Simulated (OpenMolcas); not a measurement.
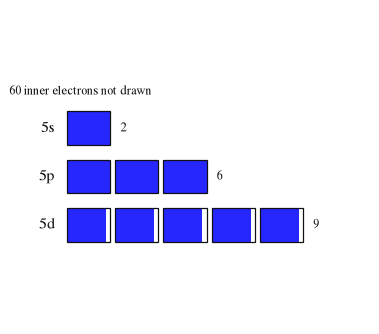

Figure 1. The outer shells of the leading configuration of the lowest level: a box for each of the 2l + 1 orbitals, shaded by the share of the shell that is filled, with the electron count at the right.

## Multiconfigurational calculation for Pt⁺

System: Pt⁺.
Method: state-averaged SS-CASPT2, IPEA shift 0.25, imaginary shift 0.1 hartree, closed shells 5s 5p correlated, active space 9 electrons in the shells 5d 6s 6d, basis ANO-RCC-VQZP, DKH2 scalar Hamiltonian, spin-orbit coupling by RASSI with atomic mean-field integrals (OpenMolcas).

Input file:
```
&GATEWAY
Coord
1

Pt 0.0 0.0 0.0
Basis=ANO-RCC-VQZP
Group=XYZ
NoMove
AngMom=0.0 0.0 0.0
AMFI
&SEWARD
&RASSCF
FileOrb=start.orb
Symmetry=1
Spin=4
nActEl=9 0 0
Inactive=15 19
Ras2=6 0
CIRoot=20 20 1
SDav=20
CIMx=300
Iter=120 100
PrWF=0.3
OrbListing=Nothing
MaxOrb=0
Atom
>>> COPY $Project.JobIph JOBPRE
&RASSCF
FileOrb=start.orb
Symmetry=1
Spin=2
nActEl=9 0 0
Inactive=15 19
Ras2=11 0
CIRoot=12 12 1
SDav=500
CIMx=300
Iter=120 100
PrWF=0.3
OrbListing=Nothing
MaxOrb=0
Atom
>>> COPY $Project.JobIph JOB001
&RASSCF
FileOrb=start.orb
Symmetry=1
Spin=4
nActEl=9 0 0
Inactive=15 19
Ras2=11 0
CIRoot=32 32 1
SDav=500
CIMx=300
Iter=120 100
PrWF=0.3
OrbListing=Nothing
MaxOrb=0
Atom
CIOnly
>>> COPY $Project.JobIph JOB002
&RASSI
NrOfJobIphs=2 12 10
1 2 3 4 5 6 7 8 9 10 11 12
1 2 3 4 5 6 7 8 9 10
IphNames
JOB001
JOB002
EJob
SpinOrbit
DIPRint=1.0
SOCoupling=1000.0
Subsets=2
MEES
Property=10
'ANGMOM' 1 'ANGMOM' 2 'ANGMOM' 3 'MLTPL  1' 1 'MLTPL  1' 2 'MLTPL  1' 3
'AMFI' 1 'AMFI' 2 'AMFI' 3 'MLTPL  2' 6
SOProperty=3
'ANGMOM' 1 'ANGMOM' 2 'ANGMOM' 3
>>> COPY JOB001 $Project.JobIph
&CASPT2
Multistate=12 1 2 3 4 5 6 7 8 9 10 11 12
Frozen=14 16
IPEA=0.25
Imaginary=0.1
MaxIter=60
WThr=0.0 0.3 0.05
PrWF=0.5
NoMix
>>> COPY JOB002 $Project.JobIph
&CASPT2
Multistate=10 1 2 3 4 5 6 7 8 9 10
Frozen=14 16
IPEA=0.25
Imaginary=0.1
MaxIter=60
WThr=0.0 0.3 0.05
PrWF=0.5
NoMix
```

The file start.orb holds starting orbitals from an earlier step. A driver script formed the levels outside the program, from RASSI's spin-orbit matrix and the CASPT2 energies (for multi-state variants, the effective Hamiltonian), averaged over the components of each term or state. The log and the time are those of the CASPT2 step.

Run as:
```bash
OMP_NUM_THREADS=1 MOLCAS_MEM=2252 MOLCAS_PROJECT=a pymolcas a.inp > a.log  # once for each step of the input, in one work folder
```

The program's output (extracts):
```
--- CASPT2 ---
Orbital specifications:
      -----------------------

      Symmetry species                           1   2
                                                ag  au
      Frozen orbitals                           14  16
      Inactive orbitals                          1   3
      Active orbitals                           11   0
      Secondary orbitals                        31  44
      Deleted orbitals                           0   0
      Number of basis functions                 57  63
Type of calculation                        MS-CASPT2
      Fock operator                              state-specific
      IPEA shift                                 0.25
      Real shift                                 0.00
      Imaginary shift                            0.10
      The input orbitals will be transformed to quasi-canonical
Reference energy:      -18395.7178826879
      E2 (Non-variational):      -0.5095515448
      Shift correction:          -0.0002155469
      E2 (Variational):          -0.5097670918
      Total energy:          -18396.2276497797
      Residual norm:              0.0000008347
      Reference weight:           0.92077
      Contributions to the CASPT2 correlation energy
      Active & Virtual Only:         -0.2220548168
      One Inactive Excited:          -0.2045150261
      Two Inactive Excited:          -0.0829817020
Reference energy:      -18395.7178826877
      E2 (Non-variational):      -0.5095887748
      Shift correction:          -0.0002166810
      E2 (Variational):          -0.5098054558
      Total energy:          -18396.2276881434
      Residual norm:              0.0000008331
      Reference weight:           0.92074
      Contributions to the CASPT2 correlation energy
      Active & Virtual Only:         -0.2220715390
      One Inactive Excited:          -0.2045360256
      Two Inactive Excited:          -0.0829812103
::    CASPT2 Root  1     Total energy: -18396.22764978
::    CASPT2 Root  2     Total energy: -18396.22768814
::    CASPT2 Root  3     Total energy: -18396.22766926
::    CASPT2 Root  4     Total energy: -18396.22765687
::    CASPT2 Root  5     Total energy: -18396.22769484
::    CASPT2 Root  6     Total energy: -18396.15721263
::    CASPT2 Root  7     Total energy: -18396.15773856
::    CASPT2 Root  8     Total energy: -18396.15801474
::    CASPT2 Root  9     Total energy: -18396.15705810
::    CASPT2 Root 10     Total energy: -18396.15779990
::    CASPT2 Root 11     Total energy: -18396.15715093
::    CASPT2 Root 12     Total energy: -18396.15699630
::    MS-CASPT2 Root  1     Total energy: -18396.22793646
::    MS-CASPT2 Root  2     Total energy: -18396.22768445
::    MS-CASPT2 Root  3     Total energy: -18396.22764545
::    MS-CASPT2 Root  4     Total energy: -18396.22762317
::    MS-CASPT2 Root  5     Total energy: -18396.22747949
::    MS-CASPT2 Root  6     Total energy: -18396.16018752
::    MS-CASPT2 Root  7     Total energy: -18396.15940167
::    MS-CASPT2 Root  8     Total energy: -18396.15813046
::    MS-CASPT2 Root  9     Total energy: -18396.15756607
::    MS-CASPT2 Root 10     Total energy: -18396.15648086
::    MS-CASPT2 Root 11     Total energy: -18396.15549420
::    MS-CASPT2 Root 12     Total energy: -18396.15470024
--- CASPT2 ---
Orbital specifications:
      -----------------------

      Symmetry species                           1   2
                                                ag  au
      Frozen orbitals                           14  16
      Inactive orbitals                          1   3
      Active orbitals                           11   0
      Secondary orbitals                        31  44
      Deleted orbitals                           0   0
      Number of basis functions                 57  63
Type of calculation                        MS-CASPT2
      Fock operator                              state-specific
      IPEA shift                                 0.25
      Real shift                                 0.00
      Imaginary shift                            0.10
      The input orbitals will be transformed to quasi-canonical
Reference energy:      -18395.6827807581
      E2 (Non-variational):      -0.5114272600
      Shift correction:          -0.0002709922
      E2 (Variational):          -0.5116982522
      Total energy:          -18396.1944790103
      Residual norm:              0.0000002331
      Reference weight:           0.91546
      Contributions to the CASPT2 correlation energy
      Active & Virtual Only:         -0.2139685436
      One Inactive Excited:          -0.2125553927
      Two Inactive Excited:          -0.0849033237
Reference energy:      -18395.6827807580
      E2 (Non-variational):      -0.5116444596
      Shift correction:          -0.0002715648
      E2 (Variational):          -0.5119160244
      Total energy:          -18396.1946967824
      Residual norm:              0.0000002310
      Reference weight:           0.91536
      Contributions to the CASPT2 correlation energy
      Active & Virtual Only:         -0.2141026362
      One Inactive Excited:          -0.2126277828
      Two Inactive Excited:          -0.0849140406
::    CASPT2 Root  1     Total energy: -18396.19447901
::    CASPT2 Root  2     Total energy: -18396.19469678
::    CASPT2 Root  3     Total energy: -18396.19474856
::    CASPT2 Root  4     Total energy: -18396.19347393
::    CASPT2 Root  5     Total energy: -18396.19380940
::    CASPT2 Root  6     Total energy: -18396.19523484
::    CASPT2 Root  7     Total energy: -18396.19456788
::    CASPT2 Root  8     Total energy: -18396.15278115
::    CASPT2 Root  9     Total energy: -18396.15280658
::    CASPT2 Root 10     Total energy: -18396.15280640
::    MS-CASPT2 Root  1     Total energy: -18396.19676789
::    MS-CASPT2 Root  2     Total energy: -18396.19599442
::    MS-CASPT2 Root  3     Total energy: -18396.19557825
::    MS-CASPT2 Root  4     Total energy: -18396.19486388
::    MS-CASPT2 Root  5     Total energy: -18396.19403900
::    MS-CASPT2 Root  6     Total energy: -18396.19239263
::    MS-CASPT2 Root  7     Total energy: -18396.19179731
::    MS-CASPT2 Root  8     Total energy: -18396.15279026
::    MS-CASPT2 Root  9     Total energy: -18396.15261627
::    MS-CASPT2 Root 10     Total energy: -18396.15256464
```

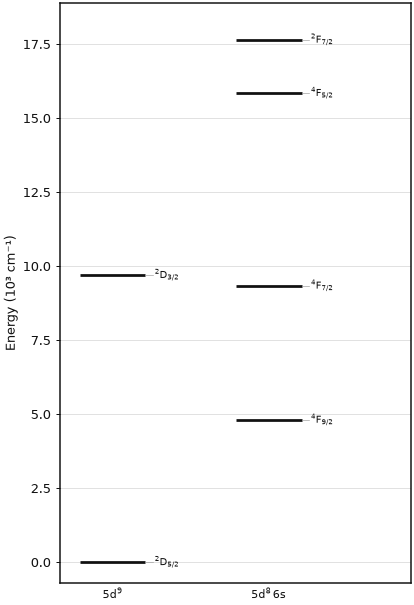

Figure 2. Level diagram of Pt⁺ (platinum, Z = 78). The lowest level is 5d⁹ ²D₅/₂. The first excited level, 5d⁸ 6s ⁴F₉/₂, lies at 4,810 cm⁻¹. All levels drawn have even parity, so no electric dipole line joins them. The leading LS term holds 88 % of a level on average, 98 % of the ground level. The ground level has g = 1.203. Spin-orbit coupling puts the ground level 4,290 cm⁻¹ below the lowest spin-free term.

```
Configuration  Level  E (cm⁻¹)  Landé g
          5d⁹  ²D₅/₂         0    1.203
       5d⁸ 6s  ⁴F₉/₂     4,807    1.334
       5d⁸ 6s  ⁴F₇/₂     9,337    1.213
          5d⁹  ²D₃/₂     9,699    0.789
       5d⁸ 6s  ⁴F₅/₂    15,840    1.012
       5d⁸ 6s  ²F₇/₂    17,650    1.169
```

Summary:

- outcome: converged; degenerate states are split by up to 386 cm⁻¹
- lowest level: 5d⁹ ²D₅/₂
- first excited level: 5d⁸ 6s ⁴F₉/₂, 4,807 cm⁻¹
- energy of the lowest spin-free term: −18396.22767 hartree
- energy of the lowest spin-orbit level: −18396.24720 hartree
- CASPT2 correlation energy: −0.5098 hartree
- largest spread among components of a term: 386.5 cm⁻¹
- lowest reference weight: 0.912
- hardware: 1 thread of Intel Xeon (Granite Rapids), 64 GiB of memory available, shared host
- wall time: 41 min

Notes:

The components of ⁴F, which symmetry makes degenerate, are split by 386 cm⁻¹ in CASPT2, and those of 1 more by over 50 cm⁻¹. This is an artefact; the levels of such states rest on averages and are uncertain by about as much. The run is of multi-state type; this report uses its single-state energies. To bear in mind: extra active shells serve correlation only, their own levels not computed; only configurations of the active space are included; spin-free states above about 23,000 cm⁻¹ are left out of the spin-orbit step.
